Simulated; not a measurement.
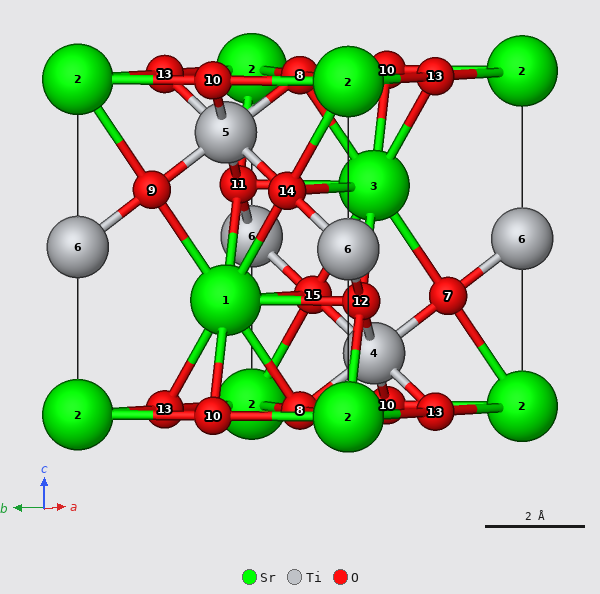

The structure as given in the input (ball-and-stick view of the cell of the calculation, seen at an oblique angle; atoms are numbered from 1 in the order of the input). An atom can appear more than once, as a periodic image.

# SrTiO3: geometry relaxation

System: SrTiO3 (Pm-3m, 15 atoms in the cell).
Method: DFT PBE, scalar-relativistic, plane waves, PAW, no spin polarisation.

The structure derives from a Materials Project entry. It belongs to a series of runs on one base structure; here: 0 of 3 Sr sites taken by Zn, cell and atoms relaxed. Figures and captions count atoms from 1; the log counts them from 0 in places.

Input file:
```yaml
crystal:
  lattice:
    - [0.0, -3.9364226104, 3.9364226104]
    - [-3.9364226104, 3.9364226104, 0.0]
    - [-3.9364226104, -3.9364226104, -3.9364226104]
  atoms:
    - { symbol: Sr, position: [0.3333333333, 0.6666666667, 0.3333333333] }
    - { symbol: Sr, position: [0.0, 0.0, 1.0] }
    - { symbol: Sr, position: [0.6666666667, 0.3333333333, 0.6666666667] }
    - { symbol: Ti, position: [0.6666666667, 0.3333333333, 0.1666666667] }
    - { symbol: Ti, position: [0.3333333333, 0.6666666667, 0.8333333333] }
    - { symbol: Ti, position: [0.0, 0.0, 0.5] }
    - { symbol: O, position: [0.8333333333, 0.1666666667, 0.3333333333] }
    - { symbol: O, position: [0.5, 0.5, 0.0] }
    - { symbol: O, position: [0.1666666667, 0.8333333333, 0.6666666667] }
    - { symbol: O, position: [0.0, 0.5, 0.0] }
    - { symbol: O, position: [0.6666666667, 0.8333333333, 0.6666666667] }
    - { symbol: O, position: [0.3333333333, 0.1666666667, 0.3333333333] }
    - { symbol: O, position: [0.5, 1.0, 0.0] }
    - { symbol: O, position: [0.1666666667, 0.3333333333, 0.6666666667] }
    - { symbol: O, position: [0.8333333333, 0.6666666667, 0.3333333333] }
basis:
  ecutwfc: 420
kpoints:
  mp_grid: { grid: [6, 6, 6] }
hamiltonian:
  xc: pbe
scf:
  occupations: { method: gaussian, width: 0.1 }
output:
  forces: true
  stress: true
  eigenvalues: true
relax:
  adjacent_minimum: "off"
  f_tol: 0.015
  max_steps: 60
  cell: { stress_tol: 0.15 }
```

Run on 2 threads of Arm Neoverse V2, 24 GiB of memory available, shared host.

Launch command:
```bash
dft run input.yaml --threads 2 --pin off --max-ram 5120MiB --backend cpu --events-out ev --progress --plain --runs-dir out
```

Output:
```
Engine: dft, aarch64-unknown-linux-gnu
Pseudopotentials: kind: paw
Pseudopotential: Sr, paw, valence charge 10, recommended cutoff 420 eV (normal), Sr.paw
Pseudopotential: Ti, paw, valence charge 12, recommended cutoff 420 eV (normal), Ti.paw
Pseudopotential: O, paw, valence charge 6, recommended cutoff 420 eV (normal), O.paw
Functional definition: PBE
  parameter kappa = 0.804
  parameter beta = 0.06672455060314922
  exchange = pbe_x(kappa = kappa, mu = beta*pi^2/3)
  correlation = pbe_c(beta = beta)
Crystal: 15 atoms, lattice volume = 182.990 Å³
Basis set: ecut = 420 eV, 3575 PW (Γ), exchange–correlation on 80×80×96 points (8 copies of the dense FFT grid, shifted against one another)
Bands: 75, of which v1, the nominal top of the filled ones, is band 60 counted from 1 (59 counted from 0)
Symmetry: 36 space group operations
Space group: Pm-3m (ITA 221), of the structure as read, at distance tolerance 5.7e-5 Å
k-points: 34 of 216
Non-local potential: Sr, projectors of the file, l = 0: 3, l = 1: 2, l = 2: 2
Non-local potential: Ti, projectors of the file, l = 0: 3, l = 1: 2, l = 2: 3, l = 3: 1
Non-local potential: O, projectors of the file, l = 0: 2, l = 1: 2, l = 2: 1
PAW form: soft (Blöchl's): semilocal exchange-correlation on the pseudo side does not see the compensation charge
PAW one-centre angular grid: Sr, 110 points (default); XC on 64 Gauss nodes
PAW one-centre angular grid: Ti, 590 points (default); XC on 64 Gauss nodes
PAW one-centre angular grid: O, 110 points (default); XC on 64 Gauss nodes
Initial density: superposition of atomic densities (neutral atoms: chi_scale 0, normalization atom), corrected by the library's trained network
Initial wavefunctions: pseudopotential atomic-orbital guess
Functional: x = pbe(κ = 0.804, μ = 0.2195149727645171), c = pbe(β = 0.06672455060314922)
SCF iter   1: F=—  HF=-23263.461043 eV  |F-HF|=—  |Δ(HF+E_count)|=         —  Δρ=2.04e-3  dr2=4.88e-3  ethr=1.77e-3  ⟨swp⟩=8.2  Hψ=11955  notcnv=0  defer=4
preconditioner: auto → Resta (q_TF=auto, 2.543 Å⁻¹)  ε∞=5.7  [insulator: Δε(μ)=1.822 eV  Ē_g=12.005 eV  σ=0.100 eV  W_gap=1.00  n_scr=52 (ndim 8)  ℏωp=26.0 eV  f_vac=0.000  D(μ)=0.00/eV (n_scr^D=0)  ε∞_Penn≈5.7]
SCF iter   2: F=—  HF=-23263.462290 eV  |F-HF|=—  |Δ(HF+E_count)|=   1.25e-3  Δρ=8.89e-4  dr2=5.64e-4  ethr=4.06e-6  ⟨swp⟩=2.9  Hψ=5124  notcnv=0  defer=6
SCF iter   3: F=—  HF=-23263.462693 eV  |F-HF|=—  |Δ(HF+E_count)|=   4.04e-4  Δρ=1.87e-4  dr2=5.06e-5  ethr=4.70e-7  ⟨swp⟩=2.0  Hψ=2951  notcnv=0  defer=6
SCF iter   4: F=—  HF=-23263.462683 eV  |F-HF|=—  |Δ(HF+E_count)|=   9.80e-6  Δρ=4.50e-5  dr2=5.77e-6  ethr=4.22e-8  ⟨swp⟩=2.0  Hψ=3137  notcnv=0  defer=6
SCF iter   5: F=—  HF=-23263.462683 eV  |F-HF|=—  |Δ(HF+E_count)|=   4.60e-7  Δρ=1.65e-5  dr2=9.63e-7  ethr=4.81e-9  ⟨swp⟩=2.0  Hψ=2885  notcnv=0  defer=6
SCF iter   6: F=-23263.462683 eV  HF=-23263.462683 eV  |F-HF|=3.43e-8  |Δ(HF+E_count)|=   2.20e-7  Δρ=3.86e-6  dr2=4.97e-8  ethr=8.33e-11  ⟨swp⟩=10.4  Hψ=14012  notcnv=0
SCF 1 converged in 6 iterations: F = -23263.462683 eV  dr2 = 4.97e-8
  greatest PAW one-centre occupation: 0.999 electrons in one spin orbital (limit 2), on the Ti atom at site 5 (counted from 0), in its partial waves of l = 0
relax step   1: F+E_penalty+E_count = -23263.46268275 eV  Δ(F+E_penalty+E_count) = +0.000e0 eV  max|allowed force component| = 7.130e-26 eV/Å  Δτ_max = 0.0000 Å  P = +0.006 GPa  Ω = 182.990 Å³  (6 SCF iters, dr2 threshold 1.00e-7 eV, accepted)
Initial density: handed on by an earlier stage of this run
Initial wavefunctions: pseudopotential atomic-orbital guess (no wavefunctions were taken with the density)
iter 1 solved again at ethr=5.93e-7 eV; its pass at ethr=3.10e-3 eV (dr2=7.11e-4 eV) is discarded
SCF iter   1: F=—  HF=-23263.462700 eV  |F-HF|=—  |Δ(HF+E_count)|=         —  Δρ=4.95e-6  dr2=3.76e-8  ethr=5.93e-7  ⟨swp⟩=3.9  Hψ=18013  notcnv=0
eigensolver tolerance schedule: the retry pair's looser diagonalisation over-reported the residual by 18931.72 of it (diagonalisation noise at an unbounded share of the residual, at the tolerance the schedule requests for it); recorded, not acted on — ethr = c·dr2/N_el stays at c = 1.0e-1
preconditioner: auto → Resta (q_TF=auto, 2.543 Å⁻¹)  ε∞=5.7  [insulator: Δε(μ)=1.842 eV  Ē_g=12.025 eV  σ=0.100 eV  W_gap=1.00  n_scr=52 (ndim 8)  ℏωp=26.0 eV  f_vac=0.000  D(μ)=0.00/eV (n_scr^D=0)  ε∞_Penn≈5.7]
SCF iter   2: F=—  HF=-23263.462683 eV  |F-HF|=—  |Δ(HF+E_count)|=   1.71e-5  Δρ=2.70e-6  dr2=3.39e-8  ethr=3.13e-11  ⟨swp⟩=4.1  Hψ=7353  notcnv=0
SCF iter   3: F=—  HF=-23263.462683 eV  |F-HF|=—  |Δ(HF+E_count)|=   7.46e-9  Δρ=1.74e-6  dr2=1.21e-8  ethr=2.82e-11  ⟨swp⟩=2.0  Hψ=3310  notcnv=0
SCF iter   4: F=—  HF=-23263.462683 eV  |F-HF|=—  |Δ(HF+E_count)|=   2.72e-9  Δρ=1.19e-6  dr2=3.28e-9  ethr=1.01e-11  ⟨swp⟩=2.0  Hψ=4063  notcnv=0
iter 5 did not close the SCF: its close was put off for the readings that it lacked (scf_convergence_deferred on its scf_iter line)
SCF iter   5: F=-23263.462683 eV  HF=-23263.462683 eV  |F-HF|=5.46e-10  |Δ(HF+E_count)|=  8.51e-10  Δρ=5.48e-7  dr2=6.91e-10  ethr=2.73e-12  ⟨swp⟩=2.0  Hψ=3339  notcnv=0
SCF iter   6: F=-23263.462683 eV  HF=-23263.462683 eV  |F-HF|=1.46e-11  |Δ(HF+E_count)|=  2.11e-10  Δρ=1.33e-7  dr2=3.73e-11  ethr=1.00e-12  ⟨swp⟩=5.4  Hψ=9781  notcnv=0
SCF 2 converged in 6 iterations: F = -23263.462683 eV  dr2 = 3.73e-11
relax step   2: F+E_penalty+E_count = -23263.46268277 eV  Δ(F+E_penalty+E_count) = -2.187e-8 eV  max|allowed force component| = 2.549e-27 eV/Å  Δτ_max = 0.0000 Å  P = +0.006 GPa  Ω = 182.990 Å³  stress off target by 6.18e-3 GPa  SCF on the basis re-selected at this cell (its energy is not comparable with the rows above)  (6 SCF iters)
```

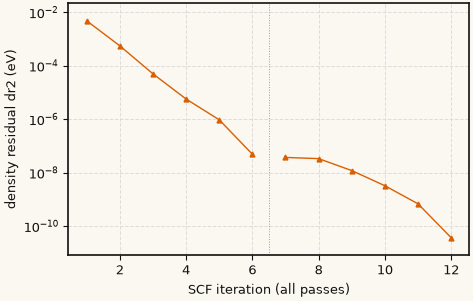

Convergence of the self-consistent field: density residual dr2 against the SCF iteration. The dotted lines part the SCF passes of the relaxation: geometry steps, rejected trials and re-solves on a re-selected basis. The passes take 6 and 6 iterations.

```
basis re-selected at this cell: Δ(F+E_penalty+E_count) = -2.187e-8 eV, ΔP = +0.000 GPa vs the last step (what re-selecting the basis moved, of the pressure what is left beyond the Pulay correction that the steps carried, after the strain that the cell walked since its last selection, with what the two solves' SCF thresholds leave and, on support functions, any second-order correction that the steps lacked; it is no measure of the basis error at this ecutwfc). This SCF's stress stands 6.18e-3 GPa from its target on what of the cell is left free (relax.cell.stress_tol is 1.50e-1 GPa) and its largest allowed force component is 2.55e-27 eV/Å (relax.f_tol is 1.50e-2 eV/Å): within both
SCF converged after 6 iterations
Free energy (F): -23263.462683 eV
Harris-Foulkes:  -23263.462683 eV  (|F-HF|=1.46e-11)
Internal energy: -23263.462683 eV  (E = F + TS)
E sigma→0 (E₀):  -23263.462683 eV
Fermi energy:    10.580200 eV
--- Per-component energies (eV) ---
  E_band       = -654.782783
  E_kinetic    = 3137.257830
  E_local      = -7243.821307  (includes V_loc(G=0)·N_el)
  E_nonlocal   = 1043.509166
  E_hartree    = 2532.236903
  E_xc         = -1487.853749
  E_vxc        = -1714.614271  (∫ρ·V_xc dr)
  E_paw        = -12640.146943  (= ΣΔE_a)
  E_vpaw       = -941.610861  (= ΣTr[D̂ρ^β])
  E_aug_tail   = 0.022422  (compensation charges beyond the density's cutoff)
  E_ewald      = -8604.667004
  E_smearing   = -0.000000  (= −TS)
  E_closure    = 0.000000  (closes the sum)
  Σ components = -23263.462683   (vs F -23263.462683, Δ=0.00e0)
--- Forces (eV/Å), atoms counted from 1 ---
  atom   1  Sr     0.00000000     0.00000000    -0.00000000
  atom   2  Sr     0.00000000     0.00000000     0.00000000
  atom   3  Sr     0.00000000    -0.00000000     0.00000000
  atom   4  Ti    -0.00000000     0.00000000     0.00000000
  atom   5  Ti    -0.00000000     0.00000000     0.00000000
  atom   6  Ti    -0.00000000     0.00000000     0.00000000
  atom   7  O      0.00000000     0.00000000     0.00000000
  atom   8  O      0.00000000     0.00000000    -0.00000000
  atom   9  O     -0.00000000    -0.00000000    -0.00000000
  atom  10  O      0.00000000    -0.00000000     0.00000000
  atom  11  O      0.00000000     0.00000000    -0.00000000
  atom  12  O      0.00000000     0.00000000     0.00000000
  atom  13  O     -0.00000000     0.00000000     0.00000000
  atom  14  O     -0.00000000    -0.00000000     0.00000000
  atom  15  O     -0.00000000    -0.00000000     0.00000000
  max |Σ_I F_I| component: 8.81e-27 eV/Å
--- Stress (GPa, compression-positive) ---
        0.005900      -0.000284      -0.000284
       -0.000284       0.005900      -0.000284
       -0.000284      -0.000284       0.005900
  P = ⅓ Tr σ = 0.0059 GPa (0.059 kbar)
--- Band table (eV; the first three rows and the last of 34) ---
  k-point 0: bands = ["-46.8335", "-46.8310", "-46.8310", "-23.1474", "-23.1474", "-23.1298", "-23.1218", "-23.1218", "-23.1218", "-23.1218", "-23.0787", "-23.0787", "-23.0787", "-23.0627", "-23.0627", "-7.6714", "-7.0438", "-7.0438", "-6.7087", "-6.7087", "-6.5744", "-6.5744", "-6.5744", "-6.5744", "-5.1502", "-5.1502", "-5.1502", "-5.1502", "-5.1173", "-5.1173", "-5.1173", "-4.8541", "-4.8541", "5.5212", "5.5212", "6.0007", "6.0007", "6.0007", "6.0007", "6.1301", "6.1301", "6.3171", "6.3171", "6.3171", "6.3171", "6.8672", "6.8672", "6.8672", "8.5273", "8.5273", "8.5273", "9.0612", "9.0612", "9.0612", "9.0612", "9.3006", "9.3006", "9.3006", "9.3516", "9.3516", "11.5010", "11.5010", "11.5010", "13.4641", "13.4641", "13.5033", "13.5033", "13.5033", "13.5033", "13.8372", "13.8372", "15.0707", "15.0707", "15.6689", "16.7801"]
  k-point 1: bands = ["-46.8334", "-46.8316", "-46.8306", "-23.1617", "-23.1425", "-23.1366", "-23.1293", "-23.1293", "-23.1125", "-23.1125", "-23.0804", "-23.0804", "-23.0743", "-23.0658", "-23.0474", "-7.6689", "-7.2880", "-6.7658", "-6.7127", "-6.7127", "-6.6467", "-6.6467", "-6.4898", "-6.4898", "-5.2428", "-5.2428", "-5.1042", "-5.1042", "-5.0783", "-5.0783", "-5.0737", "-5.0419", "-4.7502", "5.3655", "5.6282", "5.7836", "5.7836", "5.9356", "6.1344", "6.1344", "6.2483", "6.2483", "6.6048", "6.6048", "6.6116", "6.7658", "6.8525", "6.8525", "8.3560", "8.3560", "8.5580", "8.8319", "8.8319", "9.0823", "9.1600", "9.1935", "9.1935", "9.3377", "9.3377", "9.5129", "11.6231", "11.6541", "11.6541", "13.1186", "13.1704", "13.1704", "13.7402", "13.7674", "13.7674", "13.9920", "13.9920", "15.2251", "15.2251", "15.8796", "16.2454"]
  k-point 2: bands = ["-46.8331", "-46.8321", "-46.8303", "-23.1716", "-23.1611", "-23.1348", "-23.1342", "-23.1342", "-23.1026", "-23.1026", "-23.0855", "-23.0855", "-23.0765", "-23.0468", "-23.0366", "-7.6503", "-7.4735", "-6.7196", "-6.7196", "-6.6951", "-6.6951", "-6.5074", "-6.4164", "-6.4164", "-5.3252", "-5.3252", "-5.2527", "-5.0736", "-5.0736", "-5.0433", "-5.0433", "-4.9633", "-4.7498", "5.1679", "5.6375", "5.6375", "5.8356", "5.9705", "6.0367", "6.0367", "6.4883", "6.4883", "6.4967", "6.7986", "6.7986", "6.9929", "6.9929", "7.2282", "7.9422", "7.9422", "8.5530", "8.6474", "8.7229", "8.7229", "8.9645", "8.9671", "8.9671", "9.5686", "9.5686", "9.6214", "11.9215", "11.9998", "11.9998", "12.7223", "12.7946", "12.7946", "13.9281", "13.9381", "13.9381", "14.4064", "14.4064", "15.6171", "15.6171", "15.6482", "15.6482"]
  k-point 33: bands = ["-46.8318", "-46.8318", "-46.8318", "-23.1997", "-23.1997", "-23.1997", "-23.0914", "-23.0914", "-23.0914", "-23.0910", "-23.0910", "-23.0910", "-23.0406", "-23.0406", "-23.0406", "-7.5826", "-7.5826", "-7.5826", "-6.6047", "-6.6047", "-6.6047", "-6.5969", "-6.5969", "-6.5969", "-5.1465", "-5.1465", "-5.1465", "-4.8731", "-4.8731", "-4.8731", "-4.6978", "-4.6978", "-4.6978", "5.3982", "5.3982", "5.3982", "6.1160", "6.1160", "6.1160", "6.5233", "6.5233", "6.5233", "6.6190", "6.6190", "6.6190", "6.7870", "6.7870", "6.7870", "7.8223", "7.8223", "7.8223", "8.4468", "8.4468", "8.4468", "8.6040", "8.6040", "8.6040", "8.7123", "8.7123", "8.7123", "12.4708", "12.4708", "12.4708", "13.3948", "13.3948", "13.3948", "13.4168", "13.4168", "13.4168", "14.9532", "14.9532", "14.9532", "16.5380", "16.5380", "16.5380"]
--- Relaxed structure (1 steps of the walk, 1 accepted, 1 SCFs on fresh bases) ---
  F+E_penalty+E_count = -23263.46268277 eV   max|allowed force component| = 2.549e-27 eV/Å   (the final SCF, on the basis selected at the relaxed cell)
  cell:  # Å, volume = 182.9896 Å³
    - [0.0, -3.9364226104, 3.9364226104]
    - [-3.9364226104, 3.9364226104, 0.0]
    - [-3.9364226104, -3.9364226104, -3.9364226104]
  atoms:
    - { symbol: Sr, position: [0.33333333333333326, 0.6666666666666665, 0.33333333333333326] }
    - { symbol: Sr, position: [0.0, 0.0, 1.0] }
    - { symbol: Sr, position: [0.6666666666666665, 0.33333333333333326, 0.6666666666666665] }
    - { symbol: Ti, position: [0.6666666666666665, 0.33333333333333326, 0.16666666666666663] }
    - { symbol: Ti, position: [0.3333333333333332, 0.6666666666666665, 0.8333333333333331] }
    - { symbol: Ti, position: [0.0, 0.0, 0.5] }
    - { symbol: O, position: [0.8333333333333333, 0.16666666666666666, 0.33333333333333326] }
    - { symbol: O, position: [0.5, 0.5, 0.0] }
    - { symbol: O, position: [0.16666666666666663, 0.8333333333333331, 0.6666666666666665] }
    - { symbol: O, position: [0.0, 0.5, 0.0] }
    - { symbol: O, position: [0.6666666666666665, 0.8333333333333331, 0.6666666666666665] }
    - { symbol: O, position: [0.33333333333333326, 0.16666666666666663, 0.33333333333333326] }
    - { symbol: O, position: [0.5, 0.9999999999999999, 0.0] }
    - { symbol: O, position: [0.16666666666666663, 0.33333333333333326, 0.6666666666666665] }
    - { symbol: O, position: [0.8333333333333333, 0.6666666666666665, 0.33333333333333326] }
```

Trajectory as extended XYZ (Å, eV, eV/Å), 2 frames, from step=1 to step=2:
```
15
Lattice="0.0000 -3.9364 3.9364 -3.9364 3.9364 0.0000 -3.9364 -3.9364 -3.9364" Properties=species:S:1:pos:R:3:forces:R:3 step=1 energy=-23263.46268 pressure_GPa=0.01
Sr   -3.9364    0.0000    0.0000    0.0000   0.0000   0.0000
Sr   -3.9364   -3.9364   -3.9364    0.0000   0.0000   0.0000
Sr   -3.9364   -3.9364    0.0000    0.0000   0.0000   0.0000
Ti   -1.9682   -1.9682    1.9682    0.0000   0.0000   0.0000
Ti   -5.9046   -1.9682   -1.9682    0.0000   0.0000   0.0000
Ti   -1.9682   -1.9682   -1.9682    0.0000   0.0000   0.0000
O    -1.9682   -3.9364    1.9682    0.0000   0.0000   0.0000
O    -1.9682    0.0000    1.9682    0.0000   0.0000   0.0000
O    -5.9046    0.0000   -1.9682    0.0000   0.0000   0.0000
O    -1.9682    1.9682    0.0000    0.0000   0.0000   0.0000
O    -5.9046   -1.9682    0.0000    0.0000   0.0000   0.0000
O    -1.9682   -1.9682    0.0000    0.0000   0.0000   0.0000
O    -3.9364    1.9682    1.9682    0.0000   0.0000   0.0000
O    -3.9364   -1.9682   -1.9682    0.0000   0.0000   0.0000
O    -3.9364   -1.9682    1.9682    0.0000   0.0000   0.0000
15
Lattice="0.0000 -3.9364 3.9364 -3.9364 3.9364 0.0000 -3.9364 -3.9364 -3.9364" Properties=species:S:1:pos:R:3:forces:R:3 step=2 energy=-23263.46268 pressure_GPa=0.01
Sr   -3.9364    0.0000    0.0000    0.0000   0.0000   0.0000
Sr   -3.9364   -3.9364   -3.9364    0.0000   0.0000   0.0000
Sr   -3.9364   -3.9364    0.0000    0.0000   0.0000   0.0000
Ti   -1.9682   -1.9682    1.9682    0.0000   0.0000   0.0000
Ti   -5.9046   -1.9682   -1.9682    0.0000   0.0000   0.0000
Ti   -1.9682   -1.9682   -1.9682    0.0000   0.0000   0.0000
O    -1.9682   -3.9364    1.9682    0.0000   0.0000   0.0000
O    -1.9682    0.0000    1.9682    0.0000   0.0000   0.0000
O    -5.9046    0.0000   -1.9682    0.0000   0.0000   0.0000
O    -1.9682    1.9682    0.0000    0.0000   0.0000   0.0000
O    -5.9046   -1.9682    0.0000    0.0000   0.0000   0.0000
O    -1.9682   -1.9682    0.0000    0.0000   0.0000   0.0000
O    -3.9364    1.9682    1.9682    0.0000   0.0000   0.0000
O    -3.9364   -1.9682   -1.9682    0.0000   0.0000   0.0000
O    -3.9364   -1.9682    1.9682    0.0000   0.0000   0.0000
```

Summary:

```tsv
quantity	value
outcome	converged
space group (tolerance 0.01 Å)	Pm-3m (221)
electrons treated	120
free energy	−23263.4627 eV
Fermi energy	10.580 eV
gap on the k-point mesh	1.84 eV
pressure	0.01 GPa
final volume	182.99 Å³
largest force (length of the vector) at the end	under 0.001 eV/Å
final cell	a = 5.567 Å, b = 5.567 Å, c = 6.818 Å, α = 90.00°, β = 90.00°, γ = 120.00°
wall time	34 s (CPU time 67 s)
peak memory	0.71 GiB
```
